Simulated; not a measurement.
# Bands, cutoff and cost in G0W0 for SrSnO3 (Pm-3m), part 2 of 2

How do accuracy and time trade against each other in G0W0 on SrSnO3 (Pm-3m)?

G0W0 on LDA, plane waves, PAW. Known limits of the many-body steps: not at the basis limit; no spin-orbit coupling; coarse k mesh.

So far. Step 4 (516 empty bands, screening to 230 eV): Against the run with 4×4×4 mesh, 240 empty bands, screening to 138 eV, the gap moves by +0.03 eV.

The database entry behind the starting cell is an old determination (1946), so it need not match the best structure at ambient conditions.

### 5. Changing the frequency model: 4×4×4 mesh, 516 empty bands, screening to 230 eV, plasmon pole

A plasmon pole stands in for the full frequency dependence of the screening; this run shows what that costs in accuracy.

The input, input.yaml:

```yaml
crystal:
  lattice:
    - [4.0254, 0.0, 0.0]
    - [0.0, 4.0254, 0.0]
    - [0.0, 0.0, 4.0254]
  atoms:
    - { symbol: Sr, position: [0.5, 0.5, 0.5] }
    - { symbol: Sn, position: [0.0, 0.0, 0.0] }
    - { symbol: O, position: [0.5, 0.0, 0.0] }
    - { symbol: O, position: [0.0, 0.5, 0.0] }
    - { symbol: O, position: [0.0, 0.0, 0.5] }
kpoints:
  mp_grid: { grid: [4, 4, 4] }
hamiltonian:
  xc: lda
scf:
  occupations: { method: fixed }
gw:
  n_empty_bands: 516
  ecut_chi: 230.0
  qp_bands: [v2, c2]
  qp_kpoints: band_edges
  screening: { model: godby_needs }
```

Command:

```console
$ dft run input.yaml --threads 3 --pin off --max-ram 92160MiB --backend cuda --events-out ev --progress --plain --runs-dir out --devices 1 --max-vram 13GiB  # rebuilt from the run's record
```

Numbers of over 12 decimals in the logs are rounded to 6 here.

Log:

```text
GPUs: using 1 of 1 available (devices: 1).
[...]
GPU FFT provider: cuFFT
GPU libraries: cuBLAS 13.8.2, cuFFT 12.4.0, cuSOLVER 12.3.4
Crystal: 5 atoms, lattice volume = 65.227 Å³
Basis set: ecut = 420 eV, 1309 PW (Γ)
Bands: 26, of which v1, the nominal top of the filled ones, is band 21 counted from 1 (20 counted from 0)
Symmetry: 48 space group operations
[...]
k-points: 10 of 64
[...]
5    23     17.2688    -8.4947    -4.8868   -14.8786  0.8476    18.7888    18.7659  root
[...]
9    20      9.5386   -26.3621     4.5615   -20.9779  0.7827     8.7124     8.7160  root
     9    21      9.5386   -26.3621     4.5615   -20.9779  0.7827     8.7124     8.7160  root
     9    22     15.0931    -8.5201    -4.5241   -14.2287  0.8498    16.2830    16.2776  root
     9    23     15.0931    -8.5201    -4.5241   -14.2287  0.8498    16.2830    16.2776  root
[key lines of the parts left out:]
SCF converged after 6 iterations
Free energy (F): -10993.558023 eV
Fermi energy:    9.538639 eV
```

Elapsed: 13 s, on 1 × NVIDIA H100 80GB HBM3 (shared by 6 runs) with 3 threads of AMD EPYC 7R13 (Zen 3), shared host; peak memory 2.2 GiB; 26 s of CPU time.

Numbers from this step:

```
bands summed                                 : 537
plasmon-pole fit frequency                   : 29.80 eV
RPA ε∞ on this mesh (eigenvalues)            : 4.238, 4.238, 4.238
plane waves in the screening matrix          : 485
G0W0 gap on the mesh                         : 3.477 eV
k of the valence top                         : -0.5, -0.5, -0.5
k of the conduction bottom                   : 0, 0, 0
starting gap on the mesh                     : 1.622 eV
least direct G0W0 gap on the computed points : 4.354 eV
```

Against the run with 4×4×4 mesh, 516 empty bands, screening to 230 eV, the gap moves by −0.010 eV.

### 6. Changing the files and raising the bands: 4×4×4 mesh, 765 empty bands, screening to 299 eV, hard PAW files

Other atomic data (hard PAW) test the pseudisation: the cutoff goes from 420 to 930 eV and the valence electrons from 42 to 50, which opens shells that were frozen. Bands and screening cutoff change too, so the step is no clean test of the files.

input.yaml, the sections that differ from step 5:

```yaml
hamiltonian:
  xc: lda
  pseudopotentials: { kind: paw, source: dft }
gw:
  n_empty_bands: 765
  ecut_chi: 299.0
  qp_bands: [v2, c2]
  qp_kpoints: band_edges
  screening: { model: contour_deformation }
# crystal, kpoints, scf: as in step 5
```

Log:

```text
GPUs: using 1 of 1 available (devices: 1).
[...]
GPU FFT provider: cuFFT
GPU libraries: cuBLAS 13.8.2, cuFFT 12.4.0, cuSOLVER 12.3.4
Crystal: 5 atoms, lattice volume = 65.227 Å³
Basis set: ecut = 930 eV, 4169 PW (Γ)
Bands: 30, of which v1, the nominal top of the filled ones, is band 25 counted from 1 (24 counted from 0)
Symmetry: 48 space group operations
[...]
k-points: 10 of 64
[...]
5    27     18.1778    -8.4912    -5.0587   -14.8765  0.8118    19.5327    19.5044  root
[...]
9    24     10.4471   -26.3634     4.2553   -20.9773  0.7538     9.2959     9.3163  root
     9    25     10.4471   -26.3634     4.2553   -20.9773  0.7538     9.2959     9.3163  root
     9    26     15.9997    -8.5149    -4.6247   -14.2255  0.8306    17.0994    17.0855  root
     9    27     15.9997    -8.5149    -4.6247   -14.2255  0.8306    17.0994    17.0855  root
[key lines of the parts left out:]
SCF converged after 8 iterations
Free energy (F): -14695.078948 eV
Fermi energy:    10.447146 eV
```

Wall time 23 s (1 × NVIDIA H100 80GB HBM3 (shared by 6 runs) with 3 threads); peak memory 2.8 GiB.

This step gave:

```
bands summed                                 : 790
RPA ε∞ on this mesh (eigenvalues)            : 4.236, 4.236, 4.236
plane waves in the screening matrix          : 751
G0W0 gap on the mesh                         : 3.668 eV
k of the valence top                         : -0.5, -0.5, -0.5
k of the conduction bottom                   : 0, 0, 0
starting gap on the mesh                     : 1.622 eV
least direct G0W0 gap on the computed points : 4.509 eV
```

Against the run with 4×4×4 mesh, 516 empty bands, screening to 230 eV, the gap moves by +0.18 eV.

### 7. Side by side

Times are wall times on 1 × NVIDIA H100 80GB HBM3 (shared by 6 runs) with 3 threads of AMD EPYC 7R13 (Zen 3), shared host, good to a factor of about two.

| mesh | files | frequency | bands summed | cutoff (eV) | start (eV) | G0W0 (eV) | time | host memory (GiB) |
| --- | --- | --- | --- | --- | --- | --- | --- | --- |
| 4×4×4 | default PAW | contour deformation | 105 | 69 | 1.622 | 3.482 | 7.9 s | 1.0 |
| 4×4×4 | default PAW | contour deformation | 261 | 138 | 1.622 | 3.453 | 11 s | 1.2 |
| 4×4×4 | default PAW | contour deformation | 537 | 230 | 1.622 | 3.487 | 16 s | 1.7 |
| 4×4×4 | default PAW | plasmon pole | 537 | 230 | 1.622 | 3.477 | 13 s | 2.2 |
| 4×4×4 | hard PAW | contour deformation | 790 | 299 | 1.622 | 3.668 | 23 s | 2.8 |

The parts of the quasiparticle energy at the two band edges (eV; QP = start + Σx + Σc − Vxc):

| run | edge | start | Σx | Σc | Vxc | Z | QP |
| --- | --- | --- | --- | --- | --- | --- | --- |
| 105 bands | valence top | 9.54 | -26.36 | 5.02 | -20.98 | 0.76 | 9.18 |
| 105 bands | conduction bottom | 11.16 | -14.70 | -3.51 | -19.70 | 0.83 | 12.66 |
| 261 bands | valence top | 9.54 | -26.36 | 4.68 | -20.98 | 0.76 | 8.83 |
| 261 bands | conduction bottom | 11.16 | -14.70 | -3.88 | -19.70 | 0.83 | 12.29 |
| 537 bands | valence top | 9.54 | -26.36 | 4.44 | -20.98 | 0.75 | 8.59 |
| 537 bands | conduction bottom | 11.16 | -14.70 | -4.09 | -19.70 | 0.82 | 12.08 |

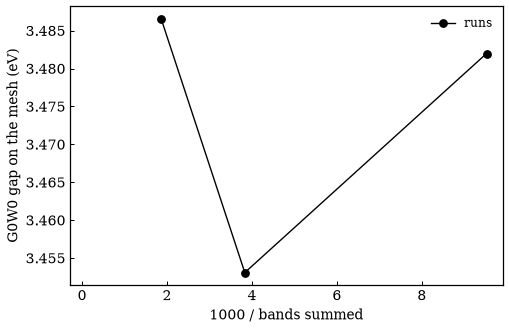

The gap against one over the number of bands.

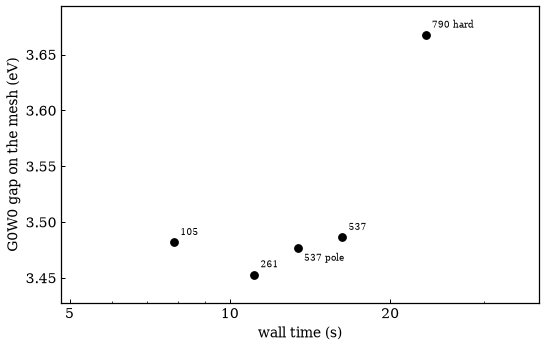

Result against wall time.

### 8. Summary of results

| Quantity | Value |
| --- | --- |
| 105 bands, 69 eV | 3.482 eV |
| 261 bands, 138 eV | 3.453 eV |
| 537 bands, 230 eV | 3.487 eV |
| mesh and start | 4×4×4, LDA |

**Reading.** From 105 to 537 bands the gap moves by +0.005 eV while the time grows 2.1-fold. Σc changes by −0.59 eV at the valence top and −0.58 eV at the conduction bottom, so the levels themselves move more than the gap between them. The gap turns back along the series, so no limit is drawn from it. The plasmon-pole model gives −0.01 eV against contour deformation, 1 % of the correction. With hard PAW files and 790 bands the gap is 3.67 eV. The 4×4×4 mesh is coarse for this cell (its supercell is 16 Å along the shortest edge). The RPA ε∞ on it, from the LDA start, is 4.24; such meshes misread the long-range screening, most where the gap is narrow. This is the ideal cubic cell; many perovskites, halides above all, are cubic only on average, and local tilts or off-centring can widen the gap. The many-body steps are scalar-relativistic: spin-orbit coupling is not in them.

[Paths, hosts, dates, memory and timing lines, banners, echoed tables and standing remarks are left out of the program output.]

[Logs are printed without paths, hosts, clocks, repeated set-up lines and the standing remarks that a program may print on its own settings, such as how far it seeks lower states.]

[Runs of the session that timed out or met a known fault of the program may be left out.]

[Cells called generated may have been cut or substituted from an entry of the Crystallography Open Database or the Materials Project.]

[Hosts, paths, dates, database ids (printed as entryN), source tags and the programs' standing remarks are cut or masked in the printed files.]
